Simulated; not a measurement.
**AsPH (quartet): PBE, BLYP, r2SCAN, B97M-V, PBE0, B3LYP over vertical spin and charge gaps, def2-QZVPP**

Aim: run AsPH (quartet) with these functionals over vertical spin and charge gaps, and hold them against the top wave-function level at the same points.

Computed with an electronic-structure code, Gaussian basis. Level: def2-QZVPP, all electrons in the functionals.

To be run: PBE, BLYP, r2SCAN, B97M-V, PBE0, B3LYP, at charge 0, quartet; charge 0, doublet; charge 0, sextet; charge 1, triplet; charge 1, quintet.

10 further runs of the same task are left out: 10 set aside as unsound or not needed.

**1. What is computed**

The geometry is a PBE0/def2-TZVP stationary point (not a proven minimum). No spin-orbit coupling is included. The filled d shell of As may be among the frozen orbitals whatever the setting's name suggests; the logs give the count.

3 atoms, charge 0, spin multiplicity 4.

Atoms are counted from 1 here; the program's logs count them from 0.

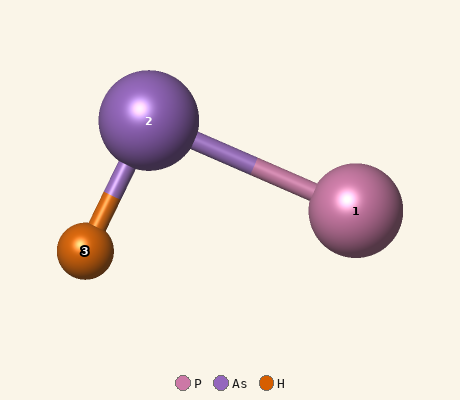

The geometry (phosphorus pink, arsenic purple, hydrogen orange); atoms are numbered from 1 in the order of the file.

As a file:

```
P     0.00000    0.02153    1.69019
As    0.00000   -0.02905   -0.68822
H     0.00000    1.49774   -0.78303
```

No dispersion term is added; B97M-V holds VV10 nonlocal correlation. B3LYP takes the VWN-RPA correlation.

The geometry shown and the zero of energy belong to the point charge 0, quartet. The yardstick, RCCSD(T), and other wave-function levels (R restricted, U unrestricted, valence and pair active spaces) come from earlier runs.

**2. PBE, charge 0, quartet**

Input file in.yaml:

```yaml
crystal:
  periodic: [false, false, false]
  atoms:
    - {symbol: P, position_ang: [0.000000, 0.021526, 1.690186]}
    - {symbol: As, position_ang: [0.000000, -0.029049, -0.688215]}
    - {symbol: H, position_ang: [0.000000, 1.497736, -0.783026]}
basis:
  gaussian: {orbitals: "def2-QZVPP.json"}
magnetization: {spin_polarized: true, initial_magnetization: 3}
hamiltonian: {xc: {name: PBE}}
output: {orbitals: {seedname: orbitals}}
```

Command:

```console
> dft run in.yaml --threads 1 --pin off --events-out ev --progress --plain --max-ram 2393MiB
```

What it wrote, shortened:

```text
Functional definition: PBE
  name "PBE"
  cite "Perdew, Burke & Ernzerhof, Phys. Rev. Lett. 77, 3865 (1996) doi:10.1103/PhysRevLett.77.3865"
  parent pbe
[...]
895 factors; their error is unknown
[...]
mean field -70132.22202264 eV, -2577.3116220047 hartree, gradient 1.2e-5 eV, S^2 3.758711; 4 other end points of the search recorded, 0 dependent functions left out
reference -70132.22205786 eV, -2577.3116232988 hartree; 26, 23 occupied and 163, 166 virtual orbitals, 895 factors
Total energy: -70132.22205786 eV, -2577.3116232988 hartree
```

It took 12 s on 1 thread of Arm Neoverse V1, shared host; peak memory 0.36 GiB.

From the report: ⟨S²⟩ of the determinant 3.759 (pure quartet: 3.75).

**3. PBE, charge 0, doublet**

in.yaml, as its differences from that of step 2:

```diff
@@ -8,3 +8,3 @@
   gaussian: {orbitals: "def2-QZVPP.json"}
-magnetization: {spin_polarized: true, initial_magnetization: 3}
+magnetization: {spin_polarized: true, initial_magnetization: 1}
 hamiltonian: {xc: {name: PBE}}
```

The command is unchanged.

What it wrote, shortened:

```text
Functional definition: PBE
  name "PBE"
  cite "Perdew, Burke & Ernzerhof, Phys. Rev. Lett. 77, 3865 (1996) doi:10.1103/PhysRevLett.77.3865"
  parent pbe
[...]
895 factors; their error is unknown
[...]
mean field -70133.33062308 eV, -2577.3523623194 hartree, gradient 2.5e-5 eV, S^2 0.859418; 5 other end points of the search recorded, 0 dependent functions left out
reference -70133.33065604 eV, -2577.3523635307 hartree; 25, 24 occupied and 164, 165 virtual orbitals, 895 factors
Total energy: -70133.33065604 eV, -2577.3523635307 hartree
```

Run time: 18 s. Hardware: 1 thread of Arm Neoverse V1, shared host; peak memory 0.36 GiB.

From the report: ⟨S²⟩ of the determinant 0.859 (pure doublet: 0.75).

From charge 0, quartet: -1.109 eV.

**4. PBE, charge 0, sextet**

in.yaml, as its differences from that of step 3:

```diff
@@ -8,3 +8,3 @@
   gaussian: {orbitals: "def2-QZVPP.json"}
-magnetization: {spin_polarized: true, initial_magnetization: 1}
+magnetization: {spin_polarized: true, initial_magnetization: 5}
 hamiltonian: {xc: {name: PBE}}
```

Launched as before.

What it wrote, shortened:

```text
Functional definition: PBE
  name "PBE"
  cite "Perdew, Burke & Ernzerhof, Phys. Rev. Lett. 77, 3865 (1996) doi:10.1103/PhysRevLett.77.3865"
  parent pbe
[...]
895 factors; their error is unknown
[...]
mean field -70128.07843462 eV, -2577.1593479535 hartree, gradient 9.4e-6 eV, S^2 8.754080; 1 other end points of the search recorded, 0 dependent functions left out
reference -70128.07846987 eV, -2577.1593492487 hartree; 27, 22 occupied and 162, 167 virtual orbitals, 895 factors
Total energy: -70128.07846987 eV, -2577.1593492487 hartree
```

It took 8.5 s on 1 thread of Arm Neoverse V1, shared host.

From the report: ⟨S²⟩ of the determinant 8.754 (pure sextet: 8.75).

From charge 0, quartet: +4.144 eV.

**5. PBE, charge 1, triplet**

in.yaml, as its differences from that of step 4:

```diff
@@ -8,3 +8,4 @@
   gaussian: {orbitals: "def2-QZVPP.json"}
-magnetization: {spin_polarized: true, initial_magnetization: 5}
+total_charge: 1
+magnetization: {spin_polarized: true, initial_magnetization: 2}
 hamiltonian: {xc: {name: PBE}}
```

The command is unchanged.

What it wrote, shortened:

```text
Functional definition: PBE
  name "PBE"
  cite "Perdew, Burke & Ernzerhof, Phys. Rev. Lett. 77, 3865 (1996) doi:10.1103/PhysRevLett.77.3865"
  parent pbe
[...]
895 factors; their error is unknown
[...]
mean field -70124.13831419 eV, -2577.0145511982 hartree, gradient 1.1e-5 eV, S^2 2.005666; 10 other end points of the search recorded, 0 dependent functions left out
reference -70124.13835305 eV, -2577.0145526264 hartree; 25, 23 occupied and 164, 166 virtual orbitals, 895 factors
Total energy: -70124.13835305 eV, -2577.0145526264 hartree
```

Wall time 28 s (1 thread of Arm Neoverse V1, shared host); peak memory 0.4 GiB.

From the report: ⟨S²⟩ of the determinant 2.006 (pure triplet: 2.00).

From charge 0, quartet: +8.084 eV.

**6. PBE, charge 1, quintet**

in.yaml, as its differences from that of step 5:

```diff
@@ -9,3 +9,3 @@
 total_charge: 1
-magnetization: {spin_polarized: true, initial_magnetization: 2}
+magnetization: {spin_polarized: true, initial_magnetization: 4}
 hamiltonian: {xc: {name: PBE}}
```

Same command.

What it wrote, shortened:

```text
Functional definition: PBE
  name "PBE"
  cite "Perdew, Burke & Ernzerhof, Phys. Rev. Lett. 77, 3865 (1996) doi:10.1103/PhysRevLett.77.3865"
  parent pbe
[...]
895 factors; their error is unknown
[...]
mean field -70122.60760699 eV, -2576.9582987464 hartree, gradient 9.6e-6 eV, S^2 6.004864; 1 other end points of the search recorded, 0 dependent functions left out
reference -70122.60764880 eV, -2576.9583002826 hartree; 26, 22 occupied and 163, 167 virtual orbitals, 895 factors
Total energy: -70122.60764880 eV, -2576.9583002826 hartree
```

Wall time 8 s (1 thread of Arm Neoverse V1, shared host).

From the report: ⟨S²⟩ of the determinant 6.005 (pure quintet: 6.00).

From charge 0, quartet: +9.614 eV.

**7. BLYP, charge 0, quartet**

in.yaml, as its differences from that of step 6:

```diff
@@ -8,5 +8,3 @@
   gaussian: {orbitals: "def2-QZVPP.json"}
-total_charge: 1
-magnetization: {spin_polarized: true, initial_magnetization: 4}
-hamiltonian: {xc: {name: PBE}}
-output: {orbitals: {seedname: orbitals}}
+magnetization: {spin_polarized: true, initial_magnetization: 3}
+hamiltonian: {xc: {name: BLYP}}
```

Same command.

What it wrote, shortened:

```text
Functional definition: BLYP
  name "BLYP"
  cite "Becke, Phys. Rev. A 38, 3098 (1988) doi:10.1103/PhysRevA.38.3098"
  cite "Lee, Yang & Parr, Phys. Rev. B 37, 785 (1988) doi:10.1103/PhysRevB.37.785"
[...]
895 factors; their error is unknown
[...]
mean field -70147.10555493 eV, -2577.8585817279 hartree, gradient 9.8e-6 eV, S^2 3.756371; 4 other end points of the search recorded, 0 dependent functions left out
reference -70147.10582429 eV, -2577.8585916266 hartree; 26, 23 occupied and 163, 166 virtual orbitals, 895 factors
Total energy: -70147.10582429 eV, -2577.8585916266 hartree
```

It took 12 s on 1 thread of Arm Neoverse V1, shared host; peak memory 0.36 GiB.

From the report: ⟨S²⟩ of the determinant 3.756 (pure quartet: 3.75).

**8. BLYP, charge 0, doublet**

in.yaml, as its differences from that of step 7:

```diff
@@ -8,3 +8,3 @@
   gaussian: {orbitals: "def2-QZVPP.json"}
-magnetization: {spin_polarized: true, initial_magnetization: 3}
+magnetization: {spin_polarized: true, initial_magnetization: 1}
 hamiltonian: {xc: {name: BLYP}}
```

Launched as before.

What it wrote, shortened:

```text
Functional definition: BLYP
  name "BLYP"
  cite "Becke, Phys. Rev. A 38, 3098 (1988) doi:10.1103/PhysRevA.38.3098"
  cite "Lee, Yang & Parr, Phys. Rev. B 37, 785 (1988) doi:10.1103/PhysRevB.37.785"
[...]
895 factors; their error is unknown
[...]
mean field -70148.33169449 eV, -2577.9036415254 hartree, gradient 2.7e-5 eV, S^2 0.801724; 8 other end points of the search recorded, 0 dependent functions left out
reference -70148.33196066 eV, -2577.9036513072 hartree; 25, 24 occupied and 164, 165 virtual orbitals, 895 factors
Total energy: -70148.33196066 eV, -2577.9036513072 hartree
```

It took 24 s on 1 thread of Arm Neoverse V1, shared host; peak memory 0.37 GiB.

From the report: ⟨S²⟩ of the determinant 0.802 (pure doublet: 0.75).

From charge 0, quartet: -1.226 eV.

**9. BLYP, charge 0, sextet**

in.yaml, as its differences from that of step 8:

```diff
@@ -8,3 +8,3 @@
   gaussian: {orbitals: "def2-QZVPP.json"}
-magnetization: {spin_polarized: true, initial_magnetization: 1}
+magnetization: {spin_polarized: true, initial_magnetization: 5}
 hamiltonian: {xc: {name: BLYP}}
```

The command is unchanged.

What it wrote, shortened:

```text
Functional definition: BLYP
  name "BLYP"
  cite "Becke, Phys. Rev. A 38, 3098 (1988) doi:10.1103/PhysRevA.38.3098"
  cite "Lee, Yang & Parr, Phys. Rev. B 37, 785 (1988) doi:10.1103/PhysRevB.37.785"
[...]
895 factors; their error is unknown
[...]
mean field -70142.79725673 eV, -2577.7002546893 hartree, gradient 1.0e-5 eV, S^2 8.752938; 1 other end points of the search recorded, 0 dependent functions left out
reference -70142.79751857 eV, -2577.7002643116 hartree; 27, 22 occupied and 162, 167 virtual orbitals, 895 factors
Total energy: -70142.79751857 eV, -2577.7002643116 hartree
```

Run time: 8.5 s. Hardware: 1 thread of Arm Neoverse V1, shared host.

From the report: ⟨S²⟩ of the determinant 8.753 (pure sextet: 8.75).

From charge 0, quartet: +4.308 eV.

**10. BLYP, charge 1, triplet**

in.yaml, as its differences from that of step 9:

```diff
@@ -8,3 +8,4 @@
   gaussian: {orbitals: "def2-QZVPP.json"}
-magnetization: {spin_polarized: true, initial_magnetization: 5}
+total_charge: 1
+magnetization: {spin_polarized: true, initial_magnetization: 2}
 hamiltonian: {xc: {name: BLYP}}
```

The command is unchanged.

What it wrote, shortened:

```text
Functional definition: BLYP
  name "BLYP"
  cite "Becke, Phys. Rev. A 38, 3098 (1988) doi:10.1103/PhysRevA.38.3098"
  cite "Lee, Yang & Parr, Phys. Rev. B 37, 785 (1988) doi:10.1103/PhysRevB.37.785"
[...]
895 factors; their error is unknown
[...]
mean field -70139.27617948 eV, -2577.5708574870 hartree, gradient 1.4e-5 eV, S^2 2.004251; 10 other end points of the search recorded, 0 dependent functions left out
reference -70139.27645585 eV, -2577.5708676432 hartree; 25, 23 occupied and 164, 166 virtual orbitals, 895 factors
Total energy: -70139.27645585 eV, -2577.5708676432 hartree
```

Run time: 27 s. Hardware: 1 thread of Arm Neoverse V1, shared host; peak memory 0.42 GiB.

From the report: ⟨S²⟩ of the determinant 2.004 (pure triplet: 2.00).

From charge 0, quartet: +7.829 eV.

**11. BLYP, charge 1, quintet**

in.yaml, as its differences from that of step 10:

```diff
@@ -9,3 +9,3 @@
 total_charge: 1
-magnetization: {spin_polarized: true, initial_magnetization: 2}
+magnetization: {spin_polarized: true, initial_magnetization: 4}
 hamiltonian: {xc: {name: BLYP}}
```

The command is unchanged.

What it wrote, shortened:

```text
Functional definition: BLYP
  name "BLYP"
  cite "Becke, Phys. Rev. A 38, 3098 (1988) doi:10.1103/PhysRevA.38.3098"
  cite "Lee, Yang & Parr, Phys. Rev. B 37, 785 (1988) doi:10.1103/PhysRevB.37.785"
[...]
895 factors; their error is unknown
[...]
mean field -70137.57307184 eV, -2577.5082694357 hartree, gradient 9.6e-6 eV, S^2 6.003448; 1 other end points of the search recorded, 0 dependent functions left out
reference -70137.57335339 eV, -2577.5082797825 hartree; 26, 22 occupied and 163, 167 virtual orbitals, 895 factors
Total energy: -70137.57335339 eV, -2577.5082797825 hartree
```

Run time: 8 s. Hardware: 1 thread of Arm Neoverse V1, shared host.

From the report: ⟨S²⟩ of the determinant 6.003 (pure quintet: 6.00).

From charge 0, quartet: +9.532 eV.

**12. r2SCAN, charge 0, quartet**

in.yaml, as its differences from that of step 11:

```diff
@@ -8,4 +8,3 @@
   gaussian: {orbitals: "def2-QZVPP.json"}
-total_charge: 1
-magnetization: {spin_polarized: true, initial_magnetization: 4}
-hamiltonian: {xc: {name: BLYP}}
+magnetization: {spin_polarized: true, initial_magnetization: 3}
+hamiltonian: {xc: {name: r2SCAN}}
```

Same command.

What it wrote, shortened:

```text
Functional definition: r2SCAN
  name "r2SCAN"
  cite "Furness, Kaplan, Ning, Perdew & Sun, J. Phys. Chem. Lett. 11, 8208 (2020) doi:10.1021/acs.jpclett.0c02405"
  cite "Furness, Kaplan, Ning, Perdew & Sun, J. Phys. Chem. Lett. 11, 9248 (2020) doi:10.1021/acs.jpclett.0c03077"
  parent r2scan
[...]
895 factors; their error is unknown
[...]
mean field -70144.66050516 eV, -2577.7687278062 hartree, gradient 5.3e-5 eV, S^2 3.768880; 4 other end points of the search recorded, 0 dependent functions left out
reference -70144.66051905 eV, -2577.7687283167 hartree; 26, 23 occupied and 163, 166 virtual orbitals, 895 factors
Total energy: -70144.66051905 eV, -2577.7687283167 hartree
```

It took 29 s on 1 thread of Arm Neoverse V1, shared host; peak memory 0.41 GiB.

From the report: ⟨S²⟩ of the determinant 3.769 (pure quartet: 3.75).

**13. r2SCAN, charge 0, doublet**

in.yaml, as its differences from that of step 12:

```diff
@@ -8,3 +8,3 @@
   gaussian: {orbitals: "def2-QZVPP.json"}
-magnetization: {spin_polarized: true, initial_magnetization: 3}
+magnetization: {spin_polarized: true, initial_magnetization: 1}
 hamiltonian: {xc: {name: r2SCAN}}
```

Launched as before.

What it wrote, shortened:

```text
Functional definition: r2SCAN
  name "r2SCAN"
  cite "Furness, Kaplan, Ning, Perdew & Sun, J. Phys. Chem. Lett. 11, 8208 (2020) doi:10.1021/acs.jpclett.0c02405"
  cite "Furness, Kaplan, Ning, Perdew & Sun, J. Phys. Chem. Lett. 11, 9248 (2020) doi:10.1021/acs.jpclett.0c03077"
  parent r2scan
[...]
895 factors; their error is unknown
[...]
mean field -70145.58901755 eV, -2577.8028500071 hartree, gradient 2.2e-5 eV, S^2 1.111927; 5 other end points of the search recorded, 0 dependent functions left out
reference -70145.58903114 eV, -2577.8028505063 hartree; 25, 24 occupied and 164, 165 virtual orbitals, 895 factors
Total energy: -70145.58903114 eV, -2577.8028505063 hartree
```

Run time: 50 s. Hardware: 1 thread of Arm Neoverse V1, shared host; peak memory 0.45 GiB.

From the report: ⟨S²⟩ of the determinant 1.112 (pure doublet: 0.75).

From charge 0, quartet: -0.929 eV.

**14. r2SCAN, charge 0, sextet**

in.yaml, as its differences from that of step 13:

```diff
@@ -8,3 +8,3 @@
   gaussian: {orbitals: "def2-QZVPP.json"}
-magnetization: {spin_polarized: true, initial_magnetization: 1}
+magnetization: {spin_polarized: true, initial_magnetization: 5}
 hamiltonian: {xc: {name: r2SCAN}}
```

Same command.

What it wrote, shortened:

```text
Functional definition: r2SCAN
  name "r2SCAN"
  cite "Furness, Kaplan, Ning, Perdew & Sun, J. Phys. Chem. Lett. 11, 8208 (2020) doi:10.1021/acs.jpclett.0c02405"
  cite "Furness, Kaplan, Ning, Perdew & Sun, J. Phys. Chem. Lett. 11, 9248 (2020) doi:10.1021/acs.jpclett.0c03077"
  parent r2scan
[...]
895 factors; their error is unknown
[...]
mean field -70140.51452989 eV, -2577.6163660253 hartree, gradient 7.6e-5 eV, S^2 8.757561; 0 other end points of the search recorded, 0 dependent functions left out
reference -70140.51454369 eV, -2577.6163665324 hartree; 27, 22 occupied and 162, 167 virtual orbitals, 895 factors
Total energy: -70140.51454369 eV, -2577.6163665324 hartree
```

Wall time 14 s (1 thread of Arm Neoverse V1, shared host); peak memory 0.26 GiB.

From the report: ⟨S²⟩ of the determinant 8.758 (pure sextet: 8.75).

From charge 0, quartet: +4.146 eV.

**15. r2SCAN, charge 1, triplet**

in.yaml, as its differences from that of step 14:

```diff
@@ -8,3 +8,4 @@
   gaussian: {orbitals: "def2-QZVPP.json"}
-magnetization: {spin_polarized: true, initial_magnetization: 5}
+total_charge: 1
+magnetization: {spin_polarized: true, initial_magnetization: 2}
 hamiltonian: {xc: {name: r2SCAN}}
```

Launched as before.

What it wrote, shortened:

```text
Functional definition: r2SCAN
  name "r2SCAN"
  cite "Furness, Kaplan, Ning, Perdew & Sun, J. Phys. Chem. Lett. 11, 8208 (2020) doi:10.1021/acs.jpclett.0c02405"
  cite "Furness, Kaplan, Ning, Perdew & Sun, J. Phys. Chem. Lett. 11, 9248 (2020) doi:10.1021/acs.jpclett.0c03077"
  parent r2scan
[...]
895 factors; their error is unknown
[...]
mean field -70136.28940129 eV, -2577.4610954128 hartree, gradient 6.3e-6 eV, S^2 2.011925; 11 other end points of the search recorded, 0 dependent functions left out
reference -70136.28941644 eV, -2577.4610959697 hartree; 25, 23 occupied and 164, 166 virtual orbitals, 895 factors
Total energy: -70136.28941644 eV, -2577.4610959697 hartree
```

It took 74 s on 1 thread of Arm Neoverse V1, shared host; peak memory 0.45 GiB.

From the report: ⟨S²⟩ of the determinant 2.012 (pure triplet: 2.00).

From charge 0, quartet: +8.371 eV.

**16. r2SCAN, charge 1, quintet**

in.yaml, as its differences from that of step 15:

```diff
@@ -9,3 +9,3 @@
 total_charge: 1
-magnetization: {spin_polarized: true, initial_magnetization: 2}
+magnetization: {spin_polarized: true, initial_magnetization: 4}
 hamiltonian: {xc: {name: r2SCAN}}
```

Launched as before.

What it wrote, shortened:

```text
Functional definition: r2SCAN
  name "r2SCAN"
  cite "Furness, Kaplan, Ning, Perdew & Sun, J. Phys. Chem. Lett. 11, 8208 (2020) doi:10.1021/acs.jpclett.0c02405"
  cite "Furness, Kaplan, Ning, Perdew & Sun, J. Phys. Chem. Lett. 11, 9248 (2020) doi:10.1021/acs.jpclett.0c03077"
  parent r2scan
[...]
895 factors; their error is unknown
[...]
mean field -70134.98885999 eV, -2577.4133014018 hartree, gradient 5.9e-5 eV, S^2 6.009990; 0 other end points of the search recorded, 0 dependent functions left out
reference -70134.98887579 eV, -2577.4133019824 hartree; 26, 22 occupied and 163, 167 virtual orbitals, 895 factors
Total energy: -70134.98887579 eV, -2577.4133019824 hartree
```

Run time: 15 s. Hardware: 1 thread of Arm Neoverse V1, shared host; peak memory 0.38 GiB.

From the report: ⟨S²⟩ of the determinant 6.010 (pure quintet: 6.00).

From charge 0, quartet: +9.672 eV.

**17. B97M-V, charge 0, quartet**

in.yaml, as its differences from that of step 16:

```diff
@@ -8,4 +8,3 @@
   gaussian: {orbitals: "def2-QZVPP.json"}
-total_charge: 1
-magnetization: {spin_polarized: true, initial_magnetization: 4}
-hamiltonian: {xc: {name: r2SCAN}}
+magnetization: {spin_polarized: true, initial_magnetization: 3}
+hamiltonian: {xc: {name: B97M-V}}
```

Same command.

What it wrote, shortened:

```text
Functional definition: B97M-V
  name "B97M-V"
  cite "Mardirossian & Head-Gordon, J. Chem. Phys. 142, 074111 (2015) doi:10.1063/1.4907719"
  cite "Becke, J. Chem. Phys. 107, 8554 (1997) doi:10.1063/1.475007"
  cite "Vydrov & Van Voorhis, J. Chem. Phys. 133, 244103 (2010) doi:10.1063/1.3521275"
  # Of w^i u^j: cxij and so on, Table III.
[...]
  gx(w, u) = cx00 + cx01*u + cx02*u^2 + (cx10 + cx11*u)*w
[...]
  gos(w, u) = cos00 + cos01*u + cos03*u^3 + cos10*w + cos32*w^3*u^2
[...]
      + integral(e_c_pw_mod_opposite_spin*gos(b97_w_opposite, b97_u_opposite)) + vv10(b, c)
895 factors; their error is unknown
[...]
mean field -70131.75003330 eV, -2577.2942767162 hartree, gradient 2.5e-5 eV, S^2 3.763943; 3 other end points of the search recorded, 0 dependent functions left out
reference -70131.75008323 eV, -2577.2942785512 hartree; 26, 23 occupied and 163, 166 virtual orbitals, 895 factors
Total energy: -70131.75008323 eV, -2577.2942785512 hartree
```

It took 46 s on 1 thread of Arm Neoverse V1, shared host; peak memory 0.47 GiB.

From the report: ⟨S²⟩ of the determinant 3.764 (pure quartet: 3.75).

**18. B97M-V, charge 0, doublet**

in.yaml, as its differences from that of step 17:

```diff
@@ -8,3 +8,3 @@
   gaussian: {orbitals: "def2-QZVPP.json"}
-magnetization: {spin_polarized: true, initial_magnetization: 3}
+magnetization: {spin_polarized: true, initial_magnetization: 1}
 hamiltonian: {xc: {name: B97M-V}}
```

Same command.

What it wrote, shortened:

```text
Functional definition: B97M-V
  name "B97M-V"
  cite "Mardirossian & Head-Gordon, J. Chem. Phys. 142, 074111 (2015) doi:10.1063/1.4907719"
  cite "Becke, J. Chem. Phys. 107, 8554 (1997) doi:10.1063/1.475007"
  cite "Vydrov & Van Voorhis, J. Chem. Phys. 133, 244103 (2010) doi:10.1063/1.3521275"
  # Of w^i u^j: cxij and so on, Table III.
[...]
  gx(w, u) = cx00 + cx01*u + cx02*u^2 + (cx10 + cx11*u)*w
[...]
  gos(w, u) = cos00 + cos01*u + cos03*u^3 + cos10*w + cos32*w^3*u^2
[...]
      + integral(e_c_pw_mod_opposite_spin*gos(b97_w_opposite, b97_u_opposite)) + vv10(b, c)
895 factors; their error is unknown
[...]
mean field -70132.72522060 eV, -2577.3301141886 hartree, gradient 1.9e-5 eV, S^2 1.036696; 5 other end points of the search recorded, 0 dependent functions left out
reference -70132.72526836 eV, -2577.3301159436 hartree; 25, 24 occupied and 164, 165 virtual orbitals, 895 factors
Total energy: -70132.72526836 eV, -2577.3301159436 hartree
```

It took 91 s on 1 thread of Arm Neoverse V1, shared host; peak memory 0.55 GiB.

From the report: ⟨S²⟩ of the determinant 1.037 (pure doublet: 0.75).

From charge 0, quartet: -0.975 eV.

(Continued in part 2 of 2.)
